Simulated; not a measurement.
# Li3TaB4: what a guessed cell relaxes into

Aim: relax a trial structure of Li3TaB4 and see where it ends.

Computed with an electronic-structure code (DFT PBE, scalar-relativistic, plane waves, PAW, unless a step's input says otherwise).

### 1 The system as given

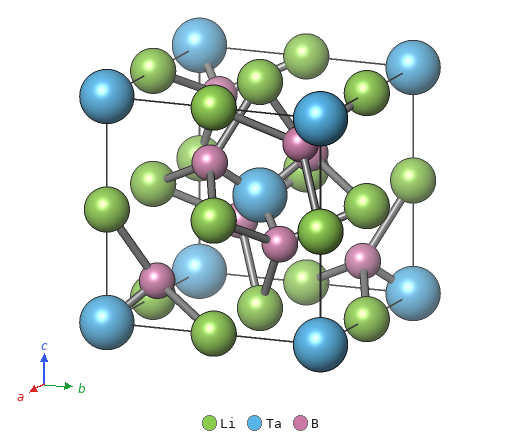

Start, viewed slightly off an axis; lithium green, tantalum blue, boron pink. Atoms on the faces are drawn again on the opposite ones. The cell drawn here is the conventional one.

As a file:

```cif
data_structure
_symmetry_space_group_name_H-M 'I-43m'
_symmetry_Int_Tables_number 217
_cell_length_a 5.5736
_cell_length_b 5.5736
_cell_length_c 5.5736
_cell_angle_alpha 90.000
_cell_angle_beta 90.000
_cell_angle_gamma 90.000
_cell_volume 173.15
loop_
_atom_site_label
_atom_site_type_symbol
_atom_site_symmetry_multiplicity
_atom_site_Wyckoff_symbol
_atom_site_fract_x
_atom_site_fract_y
_atom_site_fract_z
_atom_site_occupancy
Li1 Li 6 b 0.50000 0.00000 0.00000 1
Ta1 Ta 2 a 0.00000 0.00000 0.00000 1
B1 B 8 c 0.16411 0.16411 0.83589 1
```

A structure generator made this guess: species swapped into a database cell of Tl3VS4 (I-43m, No. 217), with Ta on the V sites, Li on the Tl sites and B on the S sites. The dimensions are guesses.

### 2 A first look at the guess

Contents of input.yaml:

```yaml
crystal:
  lattice:
    - [-2.78681943, 2.78681943, 2.78681943]
    - [2.78681943, -2.78681943, 2.78681943]
    - [2.78681943, 2.78681943, -2.78681943]
  atoms:
    - { symbol: Li, position: [0.0, 0.5, 0.5] }
    - { symbol: Li, position: [0.5, 0.5, 0.0] }
    - { symbol: Li, position: [0.5, 0.0, 0.5] }
    - { symbol: Ta, position: [0.0, 0.0, 0.0] }
    - { symbol: B, position: [0.0, 0.0, 0.32821313] }
    - { symbol: B, position: [0.32821313, 0.0, 0.0] }
    - { symbol: B, position: [0.0, 0.32821313, 0.0] }
    - { symbol: B, position: [0.67178687, 0.67178687, 0.67178687] }
basis:
  ecutwfc: 420
kpoints:
  mp_grid: { grid: [4, 4, 4] }
hamiltonian:
  xc: pbe
scf:
  occupations: { method: gaussian, width: 0.1 }
  lower_state_search: "off"
output:
  forces: true
  stress: true
  eigenvalues: true
```

Launch:

```
$ dft run input.yaml --threads 1 --pin off --max-ram 2048MiB --backend cpu --events-out ev --progress --plain --runs-dir out
```

Standard output, cut to the lines that bear on the results:

```text
[...]
SCF converged after 7 iterations
Free energy (F): -11145.273439 eV
[...]
E sigma→0 (E₀):  -11145.267485 eV
Entropy (-TS):   -0.011909 eV (-1.489 meV/atom)
Fermi energy:    8.005837 eV
[...]
--- Forces (eV/Å), atoms counted from 1 ---
  atom   1  Li     0.00000000     0.00000000    -0.00000000
  atom   2  Li    -0.00000000     0.00000000    -0.00000000
  atom   3  Li    -0.00000000    -0.00000000     0.00000000
  atom   4  Ta    -0.00000000    -0.00000000     0.00000000
  atom   5  B     10.38812826    10.38812826   -10.38812826
  atom   6  B    -10.38812826    10.38812826    10.38812826
  atom   7  B     10.38812826   -10.38812826    10.38812826
  atom   8  B    -10.38812826   -10.38812826   -10.38812826
[...]
--- Stress (GPa, compression-positive) ---
       70.947295       0.000000       0.000000
       -0.000000      70.947295      -0.000000
        0.000000      -0.000000      70.947295
  P = ⅓ Tr σ = 70.9473 GPa (709.473 kbar)
--- Band table (eV; the first three rows and the last of 8) ---
  k-point 0: bands = ["-58.4324", "-37.6906", "-37.6626", "-37.6626", "-26.2408", "-26.2408", "-26.2408", "-1.3763", "2.6845", "2.6845", "2.6845", "4.1789", "4.1789", "6.1388", "6.1388", "6.1388", "6.4581", "6.4581", "6.4581", "8.7003", "8.7003", "8.7003", "8.9859"]
[...]
```

Wall time 2.6 s (1 thread of AMD EPYC 7R43 (Zen 3), shared host); peak memory 0.37 GiB.

From the probe: pressure 70.9 GPa, largest force 17.99 eV/Å, gap on this mesh none (metal). A guess like this is first relaxed loosely on the coarse mesh.

### 3 Rough relaxation on the coarse mesh

Edit input.yaml of step 2 so:

```diff
@@ -27 +27,6 @@
   eigenvalues: true
+relax:
+  adjacent_minimum: "off"
+  f_tol: 0.04
+  max_steps: 70
+  cell: { stress_tol: 0.4 }
```

Launch:

```
$ dft run input.yaml --threads 1 --pin off --max-ram 2048MiB --backend cpu --events-out ev --progress --plain --runs-dir out
```

Standard output:

```text
Warning: RAYON_NUM_THREADS=1 ignored (pool sized by the plan → 1); use --threads N
Engine: dft, x86_64-unknown-linux-gnu
Pseudopotentials: kind: paw
Pseudopotential: Li, paw, valence charge 3, recommended cutoff 420 eV (normal), Li.paw
Pseudopotential: Ta, paw, valence charge 13, recommended cutoff 420 eV (normal), Ta.paw
Pseudopotential: B, paw, valence charge 3, recommended cutoff 420 eV (normal), B.paw
Functional definition: PBE
  parameter kappa = 0.804
  parameter beta = 0.06672455060314922
  exchange = pbe_x(kappa = kappa, mu = beta*pi^2/3)
  correlation = pbe_c(beta = beta)
Crystal: 8 atoms, lattice volume = 86.574 Å³
Basis set: ecut = 420 eV, 1721 PW (Γ), exchange–correlation on 72×72×72 points (8 copies of the dense FFT grid, shifted against one another)
Bands: 25, of which v1, the nominal top of the filled ones, is band 17 counted from 1 (16 counted from 0)
Symmetry: 24 space group operations
Space group: I-43m (ITA 217), of the structure as read, at distance tolerance 4.4e-5 Å
k-points: 8 of 64 (time reversal used)
Non-local potential: Li, projectors of the file, l = 0: 3, l = 1: 2, l = 2: 1
Non-local potential: Ta, projectors of the file, l = 0: 3, l = 1: 2, l = 2: 2, l = 3: 1
Non-local potential: B, projectors of the file, l = 0: 2, l = 1: 2, l = 2: 1
PAW form: soft (Blöchl's): semilocal exchange-correlation on the pseudo side does not see the compensation charge
PAW one-centre angular grid: Li, 110 points (default); XC on 64 Gauss nodes
PAW one-centre angular grid: Ta, 590 points (default); XC on 64 Gauss nodes
PAW one-centre angular grid: B, 110 points (default); XC on 64 Gauss nodes
Initial density: superposition of atomic densities (neutral atoms: chi_scale 0, normalization atom), corrected by the library's trained network
Initial wavefunctions: pseudopotential atomic-orbital guess
Functional: x = pbe(κ = 0.804, μ = 0.2195149727645171), c = pbe(β = 0.06672455060314922)
SCF iter   1: F=—  HF=-11145.438373 eV  |F-HF|=—  |Δ(HF+E_count)|=         —  Δρ=2.73e-2  dr2=8.87e-1  ethr=1.77e-3  ⟨swp⟩=7.5  Hψ=1030  notcnv=0
preconditioner: auto → Resta (q_TF=auto, 2.335 Å⁻¹)  ε∞=7.0  [insulator: Δε(μ)=0.156 eV  Ē_g=7.260 eV  σ=0.100 eV  W_gap=0.68  n_scr=18 (ndim 8)  ℏωp=17.8 eV  f_vac=0.000  D(μ)=5.04/eV (n_scr^D=54)  ε∞_Penn≈7.0]
SCF iter   2: F=—  HF=-11145.297972 eV  |F-HF|=—  |Δ(HF+E_count)|=   1.40e-1  Δρ=1.28e-2  dr2=1.59e-1  ethr=1.77e-3  ⟨swp⟩=1.9  Hψ=281  notcnv=0  defer=10
SCF iter   3: F=—  HF=-11145.272897 eV  |F-HF|=—  |Δ(HF+E_count)|=   2.51e-2  Δρ=2.76e-3  dr2=4.00e-3  ethr=4.67e-4  ⟨swp⟩=2.1  Hψ=270  notcnv=0  defer=17
SCF iter   4: F=—  HF=-11145.273433 eV  |F-HF|=—  |Δ(HF+E_count)|=   5.36e-4  Δρ=4.88e-4  dr2=1.70e-4  ethr=1.18e-5  ⟨swp⟩=1.9  Hψ=224  notcnv=0  defer=17
SCF iter   5: F=—  HF=-11145.273447 eV  |F-HF|=—  |Δ(HF+E_count)|=   1.38e-5  Δρ=7.49e-5  dr2=3.42e-6  ethr=4.99e-7  ⟨swp⟩=2.5  Hψ=262  notcnv=0  defer=17
SCF iter   6: F=—  HF=-11145.273439 eV  |F-HF|=—  |Δ(HF+E_count)|=   7.51e-6  Δρ=1.16e-5  dr2=8.02e-8  ethr=2.94e-10  ⟨swp⟩=9.4  Hψ=1097  notcnv=0
SCF iter   7: F=-11145.273439 eV  HF=-11145.273439 eV  |F-HF|=2.22e-10  |Δ(HF+E_count)|=   4.58e-8  Δρ=1.95e-6  dr2=3.42e-9  ethr=2.36e-10  ⟨swp⟩=2.4  Hψ=634  notcnv=0
SCF 1 converged in 7 iterations: F = -11145.273439 eV  dr2 = 3.42e-9
relax step   1: F+E_penalty+E_count = -11145.27343945 eV  Δ(F+E_penalty+E_count) = +0.000e0 eV  max|allowed force component| = 1.039e1 eV/Å  Δτ_max = 0.0000 Å  P = +70.947 GPa  Ω = 86.574 Å³  (7 SCF iters, dr2 threshold 1.00e-7 eV, accepted)
Crystal: 8 atoms, lattice volume = 89.821 Å³
Basis set: ecut = 420 eV, 1745 PW (Γ), exchange–correlation on 72×72×72 points (8 copies of the dense FFT grid, shifted against one another)
Initial density: handed on by an earlier stage of this run
Initial wavefunctions: those handed on with the density
SCF iter   1: F=—  HF=-11157.043222 eV  |F-HF|=—  |Δ(HF+E_count)|=         —  Δρ=4.55e-2  dr2=4.10e0  ethr=3.10e-3  ⟨swp⟩=6.1  Hψ=1004  notcnv=0
preconditioner: auto → Resta (q_TF=auto, 2.320 Å⁻¹)  ε∞=8.0  [insulator: Δε(μ)=0.333 eV  Ē_g=6.629 eV  σ=0.100 eV  W_gap=0.75  n_scr=18 (ndim 8)  ℏωp=17.5 eV  f_vac=0.000  D(μ)=3.48/eV (n_scr^D=18)  ε∞_Penn≈8.0]
SCF iter   2: F=—  HF=-11156.349493 eV  |F-HF|=—  |Δ(HF+E_count)|=   6.94e-1  Δρ=2.21e-2  dr2=8.85e-1  ethr=3.10e-3  ⟨swp⟩=2.2  Hψ=346  notcnv=0  defer=14
SCF iter   3: F=—  HF=-11156.166749 eV  |F-HF|=—  |Δ(HF+E_count)|=   1.83e-1  Δρ=4.19e-3  dr2=1.57e-2  ethr=2.60e-3  ⟨swp⟩=2.0  Hψ=280  notcnv=0  defer=14
SCF iter   4: F=—  HF=-11156.164718 eV  |F-HF|=—  |Δ(HF+E_count)|=   2.03e-3  Δρ=6.14e-4  dr2=4.71e-4  ethr=4.63e-5  ⟨swp⟩=2.1  Hψ=294  notcnv=0  defer=16
SCF iter   5: F=—  HF=-11156.164713 eV  |F-HF|=—  |Δ(HF+E_count)|=   4.58e-6  Δρ=1.84e-4  dr2=4.18e-5  ethr=1.39e-6  ⟨swp⟩=2.4  Hψ=283  notcnv=0  defer=16
SCF iter   6: F=—  HF=-11156.164707 eV  |F-HF|=—  |Δ(HF+E_count)|=   6.55e-6  Δρ=4.12e-5  dr2=1.27e-6  ethr=1.23e-7  ⟨swp⟩=2.1  Hψ=249  notcnv=0  defer=16
SCF iter   7: F=-11156.164707 eV  HF=-11156.164707 eV  |F-HF|=2.68e-9  |Δ(HF+E_count)|=   3.51e-7  Δρ=4.17e-6  dr2=1.53e-8  ethr=2.35e-9  ⟨swp⟩=10.4  Hψ=913  notcnv=0
SCF 2 converged in 7 iterations: F = -11156.164707 eV  dr2 = 1.53e-8
relax step   2: F+E_penalty+E_count = -11156.16470690 eV  Δ(F+E_penalty+E_count) = -1.089e1 eV  max|allowed force component| = 6.245e0 eV/Å  Δτ_max = 0.1723 Å  P = +35.469 GPa  Ω = 89.821 Å³  energy of the carried Pulay correction = -2.343e-3 eV  (7 SCF iters, dr2 threshold 8.00e-7 eV, accepted)
Crystal: 8 atoms, lattice volume = 90.725 Å³
SCF iter   1: F=—  HF=-11163.221063 eV  |F-HF|=—  |Δ(HF+E_count)|=         —  Δρ=3.82e-2  dr2=3.17e0  ethr=3.10e-3  ⟨swp⟩=7.1  Hψ=864  notcnv=0
preconditioner: auto → Resta (q_TF=auto, 2.317 Å⁻¹)  ε∞=8.0  [insulator: Δε(μ)=0.257 eV  Ē_g=6.568 eV  σ=0.100 eV  W_gap=0.60  n_scr=18 (ndim 8)  ℏωp=17.4 eV  f_vac=0.000  D(μ)=3.07/eV (n_scr^D=18)  ε∞_Penn≈8.0]
SCF iter   2: F=—  HF=-11162.631270 eV  |F-HF|=—  |Δ(HF+E_count)|=   5.90e-1  Δρ=1.67e-2  dr2=5.67e-1  ethr=3.10e-3  ⟨swp⟩=2.1  Hψ=336  notcnv=0  defer=17
SCF iter   3: F=—  HF=-11162.508381 eV  |F-HF|=—  |Δ(HF+E_count)|=   1.23e-1  Δρ=2.72e-3  dr2=4.75e-3  ethr=1.67e-3  ⟨swp⟩=2.1  Hψ=289  notcnv=0  defer=17
SCF iter   4: F=—  HF=-11162.508258 eV  |F-HF|=—  |Δ(HF+E_count)|=   1.23e-4  Δρ=4.24e-4  dr2=2.00e-4  ethr=1.40e-5  ⟨swp⟩=2.8  Hψ=357  notcnv=0  defer=15
SCF iter   5: F=—  HF=-11162.508238 eV  |F-HF|=—  |Δ(HF+E_count)|=   1.97e-5  Δρ=9.48e-5  dr2=8.91e-6  ethr=5.87e-7  ⟨swp⟩=2.4  Hψ=276  notcnv=0  defer=15
SCF iter   6: F=-11162.508239 eV  HF=-11162.508239 eV  |F-HF|=4.52e-8  |Δ(HF+E_count)|=   4.16e-7  Δρ=1.91e-5  dr2=2.71e-7  ethr=2.35e-9  ⟨swp⟩=10.0  Hψ=977  notcnv=0
SCF 3 converged in 6 iterations: F = -11162.508239 eV  dr2 = 2.71e-7
relax step   3: F+E_penalty+E_count = -11162.50823893 eV  Δ(F+E_penalty+E_count) = -6.344e0 eV  max|allowed force component| = 3.028e0 eV/Å  Δτ_max = 0.1946 Å  P = +8.751 GPa  Ω = 90.725 Å³  energy of the carried Pulay correction = -2.980e-3 eV  (6 SCF iters, dr2 threshold 8.00e-7 eV, accepted)
[... 10 lines left out ...]
relax step   4: F+E_penalty+E_count = -11165.41016551 eV  Δ(F+E_penalty+E_count) = -2.902e0 eV  max|allowed force component| = 1.343e0 eV/Å  Δτ_max = 0.2000 Å  P = -3.171 GPa  Ω = 86.289 Å³  energy of the carried Pulay correction = +2.099e-4 eV  (6 SCF iters, dr2 threshold 8.00e-7 eV, accepted)
[... 12 lines left out ...]
relax step   5: F+E_penalty+E_count = -11166.28094916 eV  Δ(F+E_penalty+E_count) = -8.708e-1 eV  max|allowed force component| = 7.788e-1 eV/Å  Δτ_max = 0.1092 Å  P = -5.795 GPa  Ω = 83.607 Å³  energy of the carried Pulay correction = +2.219e-3 eV  (6 SCF iters, dr2 threshold 8.00e-7 eV, accepted)
[... 11 lines left out ...]
relax step   6: F+E_penalty+E_count = -11166.73592091 eV  Δ(F+E_penalty+E_count) = -4.550e-1 eV  max|allowed force component| = 3.706e-1 eV/Å  Δτ_max = 0.1993 Å  P = +7.622 GPa  Ω = 73.545 Å³  energy of the carried Pulay correction = +1.036e-2 eV  (6 SCF iters, dr2 threshold 8.00e-7 eV, accepted)
[... 11 lines left out ...]
relax step   7: F+E_penalty+E_count = -11166.86917096 eV  Δ(F+E_penalty+E_count) = -1.333e-1 eV  max|allowed force component| = 3.099e-3 eV/Å  Δτ_max = 0.0466 Å  P = +0.590 GPa  Ω = 76.929 Å³  energy of the carried Pulay correction = +7.510e-3 eV  (5 SCF iters, dr2 threshold 8.00e-7 eV, accepted)
[... 7 lines left out ...]
relax step   8: F+E_penalty+E_count = -11166.86951337 eV  Δ(F+E_penalty+E_count) = -3.424e-4 eV  max|allowed force component| = 8.389e-4 eV/Å  Δτ_max = 0.0003 Å  P = -0.003 GPa  Ω = 77.270 Å³  energy of the carried Pulay correction = +7.230e-3 eV  (3 SCF iters, dr2 threshold 8.00e-7 eV, accepted)
Basis set: ecut = 420 eV, 1505 PW (Γ), exchange–correlation on 64×64×64 points (8 copies of the dense FFT grid, shifted against one another)
Initial wavefunctions: pseudopotential atomic-orbital guess (no wavefunctions were taken with the density)
iter 1 solved again at ethr=1.43e-8 eV; its pass at ethr=3.10e-3 eV (dr2=4.85e-6 eV) is discarded
SCF iter   1: F=—  HF=-11166.865561 eV  |F-HF|=—  |Δ(HF+E_count)|=         —  Δρ=1.56e-4  dr2=2.70e-6  ethr=1.43e-8  ⟨swp⟩=3.1  Hψ=1520  notcnv=0
preconditioner: auto → Kerker (q_TF=auto, 2.379 Å⁻¹)  [metal: Δε(μ)=0.068 eV  Ē_g=7.401 eV  σ=0.100 eV  W_gap=0.37  n_scr=18 (ndim 8)  ℏωp=18.9 eV  f_vac=0.000  D(μ)=3.60/eV (n_scr^D=42)]
SCF iter   2: F=—  HF=-11166.865628 eV  |F-HF|=—  |Δ(HF+E_count)|=   6.74e-5  Δρ=8.42e-5  dr2=8.58e-7  ethr=7.95e-9  ⟨swp⟩=2.5  Hψ=286  notcnv=0
SCF iter   3: F=—  HF=-11166.865633 eV  |F-HF|=—  |Δ(HF+E_count)|=   4.42e-6  Δρ=8.16e-6  dr2=4.38e-8  ethr=2.52e-9  ⟨swp⟩=2.0  Hψ=283  notcnv=0
SCF iter   4: F=—  HF=-11166.865633 eV  |F-HF|=—  |Δ(HF+E_count)|=   1.05e-8  Δρ=3.10e-6  dr2=6.68e-9  ethr=1.29e-10  ⟨swp⟩=3.0  Hψ=320  notcnv=0
SCF iter   5: F=-11166.865633 eV  HF=-11166.865633 eV  |F-HF|=2.73e-11  |Δ(HF+E_count)|=  6.71e-10  Δρ=5.14e-7  dr2=1.31e-10  ethr=1.51e-11  ⟨swp⟩=3.6  Hψ=510  notcnv=0
SCF 9 converged in 5 iterations: F = -11166.865633 eV  dr2 = 1.31e-10
relax step   9: F+E_penalty+E_count = -11166.86563266 eV  Δ(F+E_penalty+E_count) = +3.881e-3 eV  max|allowed force component| = 8.456e-4 eV/Å  Δτ_max = 0.0000 Å  P = -0.096 GPa  Ω = 77.270 Å³  stress off target by 9.64e-2 GPa  SCF on the basis re-selected at this cell (its energy is not comparable with the rows above)  (5 SCF iters)
basis re-selected at this cell: Δ(F+E_penalty+E_count) = +3.881e-3 eV, ΔP = -0.093 GPa vs the last step (what re-selecting the basis moved, of the pressure what is left beyond the Pulay correction that the steps carried, after the strain that the cell walked since its last selection, with what the two solves' SCF thresholds leave and, on support functions, any second-order correction that the steps lacked; it is no measure of the basis error at this ecutwfc). The dense FFT grid was sized anew with the basis: this SCF ran on 32×32×32 points, the steps before it on 36×36×36, so part of this shift can come from that change (see relax.cell in the input reference). This SCF's stress stands 9.64e-2 GPa from its target on what of the cell is left free (relax.cell.stress_tol is 4.00e-1 GPa) and its largest allowed force component is 8.46e-4 eV/Å (relax.f_tol is 4.00e-2 eV/Å): within both
SCF converged after 5 iterations
Free energy (F): -11166.865633 eV
Harris-Foulkes:  -11166.865633 eV  (|F-HF|=2.73e-11)
Internal energy: -11166.847651 eV  (E = F + TS)
E sigma→0 (E₀):  -11166.856642 eV
Entropy (-TS):   -0.017982 eV (-2.248 meV/atom)
Fermi energy:    9.622759 eV
--- Per-component energies (eV) ---
  E_band       = -371.643485
  E_kinetic    = 610.328099
  E_local      = -1240.334794  (includes V_loc(G=0)·N_el)
  E_nonlocal   = -33.472276
  E_hartree    = 424.090116
  E_xc         = -375.620450
  E_vxc        = -393.590629  (∫ρ·V_xc dr)
  E_paw        = -8774.568280  (= ΣΔE_a)
  E_vpaw       = -162.754197  (= ΣTr[D̂ρ^β])
  E_aug_tail   = 0.000220  (compensation charges beyond the density's cutoff)
  E_ewald      = -1777.270287
  E_smearing   = -0.017982  (= −TS)
  E_closure    = 0.000000  (closes the sum)
  Σ components = -11166.865633   (vs F -11166.865633, Δ=0.00e0)
--- Forces (eV/Å), atoms counted from 1 ---
  atom   1  Li    -0.00000000     0.00000000    -0.00000000
  atom   2  Li    -0.00000000    -0.00000000    -0.00000000
  atom   3  Li    -0.00000000    -0.00000000     0.00000000
  atom   4  Ta     0.00000000    -0.00000000     0.00000000
  atom   5  B      0.00084559     0.00084559    -0.00084559
  atom   6  B     -0.00084559     0.00084559     0.00084559
  atom   7  B      0.00084559    -0.00084559     0.00084559
  atom   8  B     -0.00084559    -0.00084559    -0.00084559
  max |Σ_I F_I| component: 3.25e-19 eV/Å
--- Stress (GPa, compression-positive) ---
       -0.096394      -0.000000       0.000000
        0.000000      -0.096394      -0.000000
        0.000000      -0.000000      -0.096394
  P = ⅓ Tr σ = -0.0964 GPa (-0.964 kbar)
--- Band table (eV; the first three rows and the last of 8) ---
  k-point 0: bands = ["-57.6376", "-35.6174", "-35.5710", "-35.5710", "-24.2962", "-24.2962", "-24.2962", "-1.0548", "4.0660", "4.0660", "4.0660", "6.2842", "6.2842", "6.2842", "7.0923", "7.0923", "7.0923", "9.7973", "9.7973", "13.0462", "13.0462", "13.0462", "14.9185", "15.2432", "15.2432"]
  k-point 1: bands = ["-57.6376", "-35.6115", "-35.5769", "-35.5715", "-24.2963", "-24.2956", "-24.2944", "-0.5433", "2.9104", "3.2634", "4.2245", "5.8317", "6.4497", "7.0935", "7.1057", "7.1967", "8.0773", "9.6608", "10.4675", "12.3617", "12.3933", "12.6409", "13.7658", "14.5548", "15.3955"]
  k-point 2: bands = ["-57.6376", "-35.6019", "-35.5865", "-35.5721", "-24.2963", "-24.2950", "-24.2927", "0.4649", "1.5501", "2.7996", "4.4314", "4.9537", "6.7519", "6.9752", "6.9869", "7.6217", "9.3341", "10.5594", "11.2098", "11.4893", "12.2425", "12.7448", "12.9669", "13.8727", "14.3755"]
  k-point 7: bands = ["-57.6377", "-35.6006", "-35.6006", "-35.5581", "-24.2968", "-24.2968", "-24.2968", "2.2306", "2.2306", "2.2306", "3.9919", "4.4358", "4.4358", "6.2815", "6.2815", "6.2815", "9.1135", "12.6851", "12.6851", "12.6851", "13.4311", "13.4311", "14.9525", "14.9525", "14.9525"]
--- Relaxed structure (8 steps of the walk, 8 accepted, 1 SCFs on fresh bases) ---
  F+E_penalty+E_count = -11166.86563266 eV   max|allowed force component| = 8.456e-4 eV/Å   (the final SCF, on the basis selected at the relaxed cell)
  cell:  # Å, volume = 77.2696 Å³
    - [-2.683178876830677, 2.683178876830677, 2.683178876830677]
    - [2.683178876830677, -2.683178876830677, 2.683178876830677]
    - [2.683178876830677, 2.683178876830677, -2.683178876830677]
  atoms:
    - { symbol: Li, position: [9.324956809907799e-19, 0.5, 0.5] }
    - { symbol: Li, position: [0.5, 0.5, 2.5664907204322584e-18] }
    - { symbol: Li, position: [0.5, -2.3342786277734764e-19, 0.5] }
    - { symbol: Ta, position: [9.324956809907833e-19, -2.3342786277735795e-19, 2.566490720432253e-18] }
    - { symbol: B, position: [-5.551115123125783e-17, 0.0, 0.4999736104219686] }
    - { symbol: B, position: [0.49997361042196864, 0.0, 0.0] }
    - { symbol: B, position: [-5.551115123125783e-17, 0.49997361042196853, -5.551115123125783e-17] }
    - { symbol: B, position: [0.5000263895780316, 0.5000263895780316, 0.5000263895780316] }
```

Run time: 23 s. Hardware: 1 thread of AMD EPYC 7R43 (Zen 3), shared host; peak memory 0.39 GiB.

Relaxation path:

| step | E - E(step 1) (eV/cell) | largest force component (eV/Å) | pressure (GPa) | volume (Å³) |
| --- | --- | --- | --- | --- |
| 1 | 0.0000 | 10.3881 | 70.95 | 86.57 |
| 2 | -10.8913 | 6.2453 | 35.47 | 89.82 |
| 3 | -17.2348 | 3.0283 | 8.75 | 90.72 |
| 4 | -20.1367 | 1.3433 | -3.17 | 86.29 |
| 5 | -21.0075 | 0.7788 | -5.80 | 83.61 |
| 6 | -21.4625 | 0.3706 | 7.62 | 73.54 |
| 7 | -21.5957 | 0.0031 | 0.59 | 76.93 |
| 8 | -21.5961 | 0.0008 | 0.00 | 77.27 |
| 9 | -21.5922 | 0.0008 | -0.10 | 77.27 |

Step 1 is the start. Step 9 repeats the geometry before it on a plane-wave basis chosen anew for that cell, so its energy need not be comparable with the rows above.

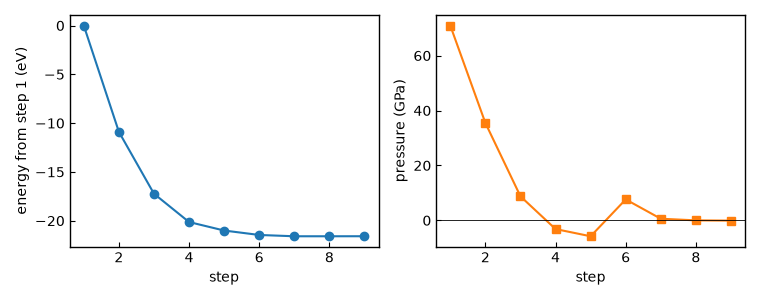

Energy and pressure along the relaxation.

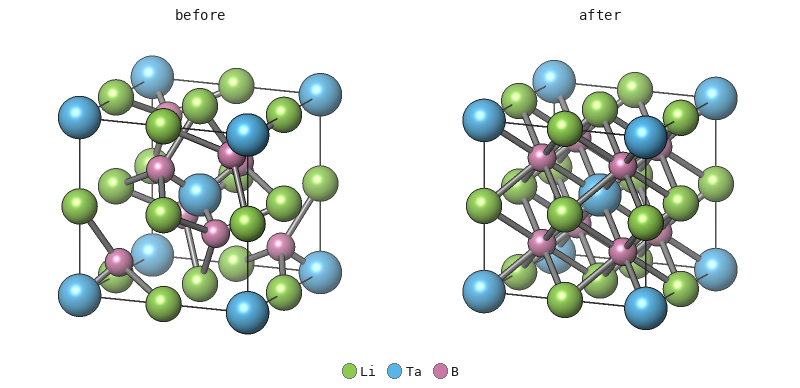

The structure before (left) and after (right) the relaxation, drawn at the same scale.

Lengths and angles in the start's conventional setting:

|  | before | after | change |
| --- | --- | --- | --- |
| a (Å) | 5.574 | 5.366 | -3.7 % |
| b (Å) | 5.574 | 5.366 | -3.7 % |
| c (Å) | 5.574 | 5.366 | -3.7 % |
| volume (Å³/atom) | 10.82 | 9.66 | -10.7 % |
| shortest distance (Å) | 1.584 | 2.324 | +46.7 % |
| space group (0.01 Å) | I-43m | Im-3m | changed |

(Continued in part 2 of 2.)
